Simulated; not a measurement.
**GaCuSe2 (I-42d): G0W0 on DFT+U starts**

Aim: G0W0 for GaCuSe2 (I-42d) as the U on Cu d of the start is raised.

Program: an electronic-structure code. Level of theory: G0W0 on a series of starts, plane waves, PAW. Results are calculated unless marked as measured.

**Experimental background.**

- Gap 1.7 eV: thermal gap from Hall coefficient in intrinsic region, perpendicular to c; temperature-dependent Hall effect; bulk crystal (n-type Bridgman-grown single crystal) (“Growth and anisotropy of transport properties of CuGaSe2 single crystals”, 2018, pmc:6251020).

- Gap 1.72 eV: thermal gap from intrinsic conductivity perpendicular to c, 380-530 K; temperature-dependent electrical conductivity; bulk crystal (n-type Bridgman-grown single crystal) (“Growth and anisotropy of transport properties of CuGaSe2 single crystals”, 2018, pmc:6251020).

Most raw output is cut from this account.

In doubt: one-shot GW on d or f shells is unsure, so the values of those runs are not to be relied on.

**1. Set-up**

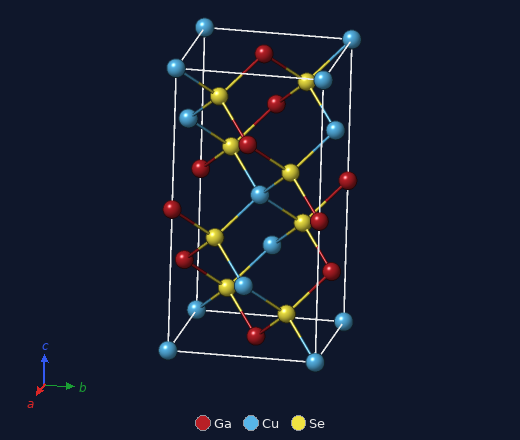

Start, viewed slightly off an axis; gallium red, copper blue, selenium yellow. This picture shows the conventional cell, with its axes. Bonds to atoms that aren't drawn are left out. Some periodic images of atoms are drawn too.

Structure file:

```cif
data_structure
_symmetry_space_group_name_H-M 'I-42d'
_symmetry_Int_Tables_number 122
_cell_length_a 5.6191
_cell_length_b 5.6191
_cell_length_c 11.0260
_cell_angle_alpha 90.000
_cell_angle_beta 90.000
_cell_angle_gamma 90.000
_cell_volume 348.14
loop_
_atom_site_label
_atom_site_type_symbol
_atom_site_symmetry_multiplicity
_atom_site_Wyckoff_symbol
_atom_site_fract_x
_atom_site_fract_y
_atom_site_fract_z
_atom_site_occupancy
Ga1 Ga 4 b 0.50000 0.50000 0.00000 1
Cu1 Cu 4 a 0.00000 0.00000 0.00000 1
Se1 Se 8 d 0.25062 0.25000 0.12500 1
```

The cell and positions come from the Crystallography Open Database and are kept as given unless a step says otherwise.

**2. Start PBE**

Now the one-shot GW correction: screening in the RPA, then the self-energy of the levels asked for. This step takes PAW set soft_1 files.

This step: G0W0 on PBE, plane waves, PAW; PAW set soft_1.

input.yaml reads:

```yaml
crystal:
  lattice:
    - [-2.80955, 2.80955, 5.513]
    - [2.80955, -2.80955, 5.513]
    - [2.80955, 2.80955, -5.513]
  atoms:
    - { symbol: Ga, position: [0.5, 0.5, 0.0] }
    - { symbol: Ga, position: [0.25, 0.75, 0.5] }
    - { symbol: Cu, position: [0.0, 0.0, 0.0] }
    - { symbol: Cu, position: [0.75, 0.25, 0.5] }
    - { symbol: Se, position: [0.375, 0.37562, 0.50062] }
    - { symbol: Se, position: [0.62438, 0.125, 0.99938] }
    - { symbol: Se, position: [0.875, 0.87438, 0.49938] }
    - { symbol: Se, position: [0.12562, 0.625, 0.00062] }
kpoints:
  mp_grid: { grid: [4, 4, 4] }
hamiltonian:
  xc: pbe
  pseudopotentials: { kind: paw, paw: { folder: soft_1 } }
scf:
  occupations: { method: fixed }
gw:
  n_empty_bands: 726
  ecut_chi: 150.0
  qp_bands: [v2, c2]
  qp_kpoints: band_edges
  screening: { model: contour_deformation }
```

Command:

```console
$ dft run input.yaml --threads 2 --pin off --max-ram 73728MiB --backend cuda --events-out ev --progress --plain --runs-dir out --devices 1 --max-vram 13GiB
```

Elapsed: 2.2 min, on 1 × NVIDIA H100 80GB HBM3 (shared by 6 runs) with 2 threads of AMD EPYC 7R13 (Zen 3), shared host; peak memory 3.3 GiB.

This step gave:

```yaml
bands_summed: 790
rpa_eps_infinity_on_this_mesh_eigenvalues: 45.69, 45.69, 136.1
plane_waves_in_the_screening_matrix: 727
q_points_in_the_mesh: 64
g0w0_gap_on_the_mesh: 0.6940 eV
k_of_the_valence_top: 0, 0, 0
k_of_the_conduction_bottom: 0, 0, 0
starting_gap_on_the_mesh: 0.2316 eV
z_at_the_valence_top: 0.6656
z_at_the_conduction_bottom: 0.7270
least_direct_g0w0_gap_on_the_computed_points: 0.6940 eV
```

The gap on the mesh goes from 0.23 eV to 0.69 eV, a correction of +0.46 eV. Between the two edge states, bare exchange in place of the xc potential would open the gap by 8.64 eV, and correlation takes back 8.18 eV.

**3. Start PBE+U(Cu-d,5)**

A Hubbard term shifts the chosen shell in the start, and with it the screening and the orbitals.

This step: G0W0 on PBE+U, plane waves, PAW; PAW set soft_1.

Edit input.yaml of step 2 so:

```diff
@@ -18,2 +18,5 @@
   xc: pbe
+  hubbard:
+    projectors: ortho-atomic
+    sites: [{ species: Cu, l: d, u_eff: 5.0 }]
   pseudopotentials: { kind: paw, paw: { folder: soft_1 } }
```

It took 77 s on 1 × NVIDIA H100 80GB HBM3 (shared by 6 runs) with 2 threads; peak memory 3.3 GiB.

This step gave:

```yaml
bands_summed: 790
rpa_eps_infinity_on_this_mesh_eigenvalues: 11.50, 11.50, 13.51
plane_waves_in_the_screening_matrix: 727
q_points_in_the_mesh: 64
g0w0_gap_on_the_mesh: 1.225 eV
k_of_the_valence_top: 0, 0, 0
k_of_the_conduction_bottom: 0, 0, 0
starting_gap_on_the_mesh: 0.7447 eV
z_at_the_valence_top: 0.7370
z_at_the_conduction_bottom: 0.7705
least_direct_g0w0_gap_on_the_computed_points: 1.225 eV
```

Against the run with 4×4×4 mesh, 726 empty bands, screening to 150 eV, PAW set soft_1 files on PBE, the gap moves by +0.53 eV, while the start moved by +0.51 eV.

**4. Start PBE+U(Cu-d,8)**

Edit input.yaml of step 3 so:

```diff
@@ -20,3 +20,3 @@
     projectors: ortho-atomic
-    sites: [{ species: Cu, l: d, u_eff: 5.0 }]
+    sites: [{ species: Cu, l: d, u_eff: 8.0 }]
   pseudopotentials: { kind: paw, paw: { folder: soft_1 } }
```

It took 100 s on 1 × NVIDIA H100 80GB HBM3 (shared by 6 runs) with 2 threads; peak memory 3.3 GiB; 2 min of CPU time.

Numbers from this step:

```yaml
bands_summed: 790
rpa_eps_infinity_on_this_mesh_eigenvalues: 9.728, 9.728, 10.77
plane_waves_in_the_screening_matrix: 727
g0w0_gap_on_the_mesh: 1.489 eV
k_of_the_valence_top: 0, 0, 0
k_of_the_conduction_bottom: 0, 0, 0
starting_gap_on_the_mesh: 0.9275 eV
least_direct_g0w0_gap_on_the_computed_points: 1.489 eV
```

Against the run with 4×4×4 mesh, 726 empty bands, screening to 150 eV, PAW set soft_1 files on PBE+U(Cu-d,5), the gap moves by +0.26 eV, while the start moved by +0.18 eV.

**5. Start PBE+U(Cu-d,10)**

Edit input.yaml of step 4 so:

```diff
@@ -20,3 +20,3 @@
     projectors: ortho-atomic
-    sites: [{ species: Cu, l: d, u_eff: 8.0 }]
+    sites: [{ species: Cu, l: d, u_eff: 10.0 }]
   pseudopotentials: { kind: paw, paw: { folder: soft_1 } }
```

Wall time 2.7 min (1 × NVIDIA H100 80GB HBM3 (shared by 6 runs) with 2 threads); peak memory 3.2 GiB.

This step gave:

```yaml
bands_summed: 790
rpa_eps_infinity_on_this_mesh_eigenvalues: 9.136, 9.136, 9.955
plane_waves_in_the_screening_matrix: 727
g0w0_gap_on_the_mesh: 1.632 eV
k_of_the_valence_top: 0, 0, 0
k_of_the_conduction_bottom: 0, 0, 0
starting_gap_on_the_mesh: 1.015 eV
least_direct_g0w0_gap_on_the_computed_points: 1.632 eV
```

Against the run with 4×4×4 mesh, 726 empty bands, screening to 150 eV, PAW set soft_1 files on PBE+U(Cu-d,8), the gap moves by +0.14 eV, while the start moved by +0.09 eV.

**6. The series**

All with 4×4×4 mesh, 726 empty bands, screening to 150 eV, PAW set soft_1 files. Times are wall times on 1 × NVIDIA H100 80GB HBM3 (shared by 6 runs) with 2 threads of AMD EPYC 7R13 (Zen 3), shared host, good to a factor of about two.

| U on Cu d (eV) | starting gap (eV) | G0W0 gap (eV) | shift (eV) | mean RPA ε∞ | time |
| --- | --- | --- | --- | --- | --- |
| 0 | 0.23 | 0.69 | +0.46 | 75.82 | 2.2 min |
| 5 | 0.74 | 1.23 | +0.48 | 12.17 | 77 s |
| 8 | 0.93 | 1.49 | +0.56 | 10.08 | 100 s |
| 10 | 1.01 | 1.63 | +0.62 | 9.41 | 2.7 min |

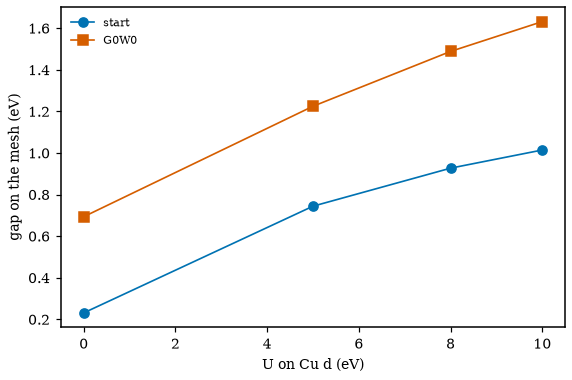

Starting and G0W0 gaps against the U on Cu d.

**7. Outcome**

| Item | Value |
| --- | --- |
| PBE | start 0.23 eV, G0W0 0.69 eV |
| PBE+U(Cu-d,5) | start 0.74 eV, G0W0 1.23 eV |
| PBE+U(Cu-d,8) | start 0.93 eV, G0W0 1.49 eV |
| PBE+U(Cu-d,10) | start 1.01 eV, G0W0 1.63 eV |
| known limits | not at the basis limit; mesh may overstate the screening; d shell near the gap, gap tends to lie low; no spin-orbit coupling; coarse k mesh |

What this shows: From 0 to 10 eV the starting gap changes by +0.78 eV and the G0W0 gap by +0.94 eV, while the mean ε∞ goes from 75.82 to 9.41. The correction stays positive over the whole series, so no start here reproduces itself. Against experiment, by G0W0@PBE: the gap of 0.69 eV lies −1.01 eV from the measured 1.7 eV (transport, 2018); the gap of 0.69 eV lies −1.03 eV from the measured 1.72 eV (transport, 2018). The fundamental gap at the top of the series is 1.63 eV. These are gaps on a coarse mesh. The calculation has static nuclei and no excitons; a measured gap holds zero-point and thermal motion, which mostly lowers it. Bands and cutoff are finite, so the gap is not at the basis limit. The miss can reach some tenths of an eV and take either sign; the mesh is an error of its own. The 4×4×4 mesh is coarse for this cell (its supercell is 27 Å along the shortest edge). The RPA ε∞ on it, from the PBE start, is 45.69 and 136.09; such meshes misread the long-range screening, most where the gap is narrow. For the PBE start: The RPA ε∞ on this mesh reaches over 25; with a narrow direct gap a coarse mesh can overstate it, and the correction is then too small. A d shell, filled or nearly so, lies near the gap. One-shot GW converges very slowly in bands there, not always from below, and on a semilocal start the gap tends to come out low; starts rich in exact exchange can overshoot instead. The many-body steps are scalar-relativistic: spin-orbit coupling is not in them.

[Paths, hosts, dates, memory and timing lines, banners, echoed tables and standing remarks are left out of the program output.]

[Logs are printed without paths, hosts, clocks, repeated set-up lines and the standing remarks that a program may print on its own settings, such as how far it seeks lower states.]

[Runs of the session that timed out or met a known fault of the program may be left out.]

[Cells called generated may have been cut or substituted from an entry of the Crystallography Open Database or the Materials Project.]

[Hosts, paths, dates, database ids (printed as entryN), source tags and the programs' standing remarks are cut or masked in the printed files.]
